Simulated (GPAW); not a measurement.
# CaSe: what the settings do to the optical spectrum, part 2 of 2

How far do the settings move the optical read-outs of CaSe? The cell comes from an older database entry, whose edges can differ from later determinations, mostly by under a per cent.

GPAW 26.7.0; DFT, PBE, plane-wave PAW (GPAW data sets), scalar-relativistic, RPA, optical limit.

So far. Step 7 (Scissors of 1.2 eV): ε∞ goes from 5.16 to 4.49 and the main peak goes from 5.52 to 6.72 eV, at about the same cost with the bands' step included (this step alone took 14 s, against 13 s). Step 7 (Scissors of 1.2 eV): The most distinct maxima of the Im ε (base run) lie at 4.61, 5.51 and 11.56 eV, the highest at 5.51 eV. 

The database entry behind the starting cell differs from later determinations by our own check (0.1 to 0.3 % short, probably kX units), so it need not match the best structure at ambient conditions.

## (8) Scissors of 1.6 eV (continued)

The Im ε has structure finer than the step of the table below, so its rows give means over 1 eV, whole bins alone (the curve runs from 0 to 14.0 eV). Peaks (eV: height): base run 4.6: 6.31, 5.5: 6.40, 11.6: 2.35; scissors of 1.6 eV 6.2: 6.37, 7.1: 6.47, 13.2: 2.41.

The runs together. The Im ε by photon energy; means over each step:

```csv
photon energy (eV),base run,scissors of 1.6 eV
1,0.0509,0.0198
2,0.162,0.0468
3,1.46,0.0998
4,4.84,0.339
5,5.95,2.95
6,6.00,5.59
7,5.65,6.14
8,3.84,5.79
9,2.13,5.26
10,1.62,3.26
11,1.75,1.66
12,1.64,1.68
13,0.904,1.94
```

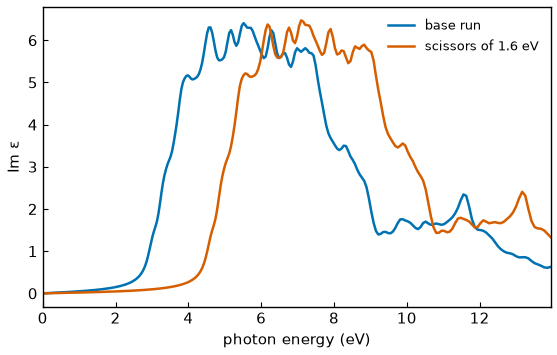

Im ε, plotted against photon energy.

ε∞ goes from 5.16 to 4.31 and the main peak goes from 5.52 to 7.12 eV, at about the same cost with the bands' step included (this step alone took 13 s, against 13 s).

## (9) Scissors of 2 eV

File df.py:

```python
from gpaw.response.df import DielectricFunction

df = DielectricFunction('full.gpw', frequencies={'type': 'nonlinear', 'domega0': 0.03, 'omega2': 8},
                        ecut=50,
                        eta=0.15,
                        nbands=47,
                        eshift=2.0,
                        txt='df.txt')
for direction in ['x']:
    df.get_dielectric_function(xc='RPA', direction=direction, filename=f'df_{direction}.csv')
```

The run is started by

```sh
$ OMP_NUM_THREADS=1 python df.py
```

The log of the run:

```text
Using integrator: PointIntegrator
NonLinearFrequencyDescriptor(from 0.000 to 81.948 eV, 522 points)
Nonperiodic BCs:  [False False False]
Using integrator: PointIntegrator
NonLinearFrequencyDescriptor(from 0.000 to 81.948 eV, 522 points)
Nonperiodic BCs:  [False False False]

Calculating chi0 body with:
    Ground state adapter containing:
    Number of spins: 1
    Number of kpoints: 1000
    Number of irreducible kpoints: 47
    Number of completely occupied states: 8
    Number of partially occupied states: 8

    Linear response parametrization:
    q_c: [0.0, 0.0, 0.0]
[...]
Calculating chi0 optical extensions with:
    Ground state adapter containing:
    Number of spins: 1
    Number of kpoints: 1000
    Number of irreducible kpoints: 47
    Number of completely occupied states: 8
    Number of partially occupied states: 8

    Linear response parametrization:
    Number of frequency points: 522
    Planewave cutoff: 50.0
    Number of bands: 47
    Number of planewaves: 51
    Broadening (eta): 0.15
Integrating chi0 head and wings.

Symmetries of q_c:
    Direct symmetries (Uq -> q): 48
    Indirect symmetries (TUq -> q): 0
In total 48 allowed symmetries.

47 groups of equivalent kpoints. 95.3% reduction.

Integral kind: spectral function wings
```

Run time: 13 s. Hardware: 1 thread of Arm Neoverse V1, shared host; peak memory 0.26 GiB.

Numbers from this step:

```
electronic dielectric constant ε∞, mean over x, y and z (by symmetry where fewer were run) : 4.158
main peak of Im epsilon, first axis                                                        : 7.516 eV
```

The runs together. Im ε against photon energy; read off at these points:

```csv
photon energy (eV),base run,scissors of 2 eV
0.00,0,0
0.50,0.0227,0.00786
1.00,0.0492,0.0162
1.50,0.0860,0.0258
2.00,0.149,0.0373
2.50,0.301,0.0524
3.00,1.29,0.0736
3.50,3.22,0.107
4.00,5.16,0.167
4.50,6.09,0.318
4.61,6.30,0.390
5.00,5.65,1.32
5.50,6.38,3.26
6.00,5.70,5.21
6.28,6.23,5.24
6.50,5.58,6.17
7.00,5.80,5.73
7.50,5.38,6.48
8.00,3.55,5.78
8.50,3.18,5.67
9.00,2.06,5.86
9.50,1.43,5.46
10.00,1.71,3.62
10.50,1.69,3.25
11.00,1.64,2.11
11.50,2.24,1.47
12.00,1.50,1.76
12.50,1.12,1.73
13.00,0.880,1.68
13.50,0.723,2.29
```

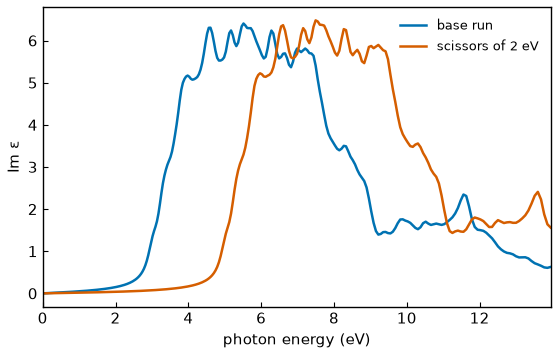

Im ε against photon energy.

ε∞ goes from 5.16 to 4.16 and the main peak goes from 5.52 to 7.52 eV, at about the same cost with the bands' step included (this step alone took 13 s, against 13 s).

## (10) Runs side by side

Times include the step that made the bands; memory is that of the last step alone.

Times are for 1 thread of Arm Neoverse V1, shared host. Results by setting:

```csv
no.,run,"electronic dielectric constant ε∞, mean over x, y and z (by symmetry where fewer were run)","main peak of Im epsilon, first axis (eV)",time,memory (GiB)
1,"dielectric function, RPA",5.159,5.520,1.7 min,0.26
2,scissors of 0.4 eV,4.904,5.920,1.7 min,0.26
3,scissors of 0.8 eV,4.681,6.315,1.7 min,0.26
4,scissors of 1.2 eV,4.486,6.721,1.7 min,0.26
5,scissors of 1.6 eV,4.313,7.116,1.7 min,0.26
6,scissors of 2 eV,4.158,7.516,1.7 min,0.26
```

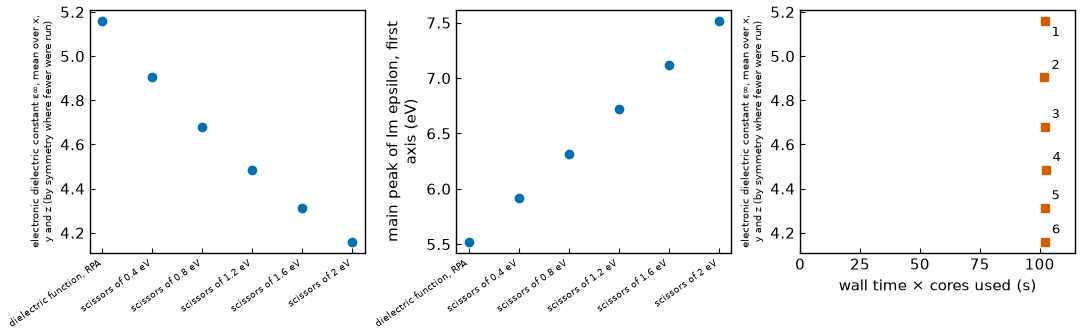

The series as plots; the last panel sets the first result against cost, with the runs numbered as in the table.

## (11) What came out

| Quantity | Value |
| --- | --- |
| electronic dielectric constant ε∞, mean over x, y and z (by symmetry where fewer were run) (RPA) | 5.16 |
| main peak of Im epsilon, first axis | 5.52 eV |

What this shows: ε∞ moves most in “scissors of 2 eV” (-19 %), “scissors of 1.6 eV” (-16 %) and “scissors of 1.2 eV” (-13 %). On the mesh the gap is 2.04 eV and the least direct gap 2.98 eV, so on this mesh the band edges lie at different points. Across the runs of step 10 the electronic dielectric constant ε∞, mean over x, y and z (by symmetry where fewer were run) runs from 4.16 (scissors of 2 eV) to 5.16 (dielectric function, RPA). Excitons and phonon-assisted transitions are missing; PBE gaps are as a rule too small, which pulls the onset down and ε∞ up. The sum runs over mesh points, so small or evenly spaced maxima can still be ripples of the mesh.

[Machine, clock and banner lines and Python warnings are left out of the logs.]

[Logs are printed without paths, hosts, clocks, repeated set-up lines and the standing remarks that a program may print on its own settings, such as how far it seeks lower states.]

[Hosts, paths, dates, database ids (printed as entryN), source tags and the programs' standing remarks are cut or masked in the printed files.]
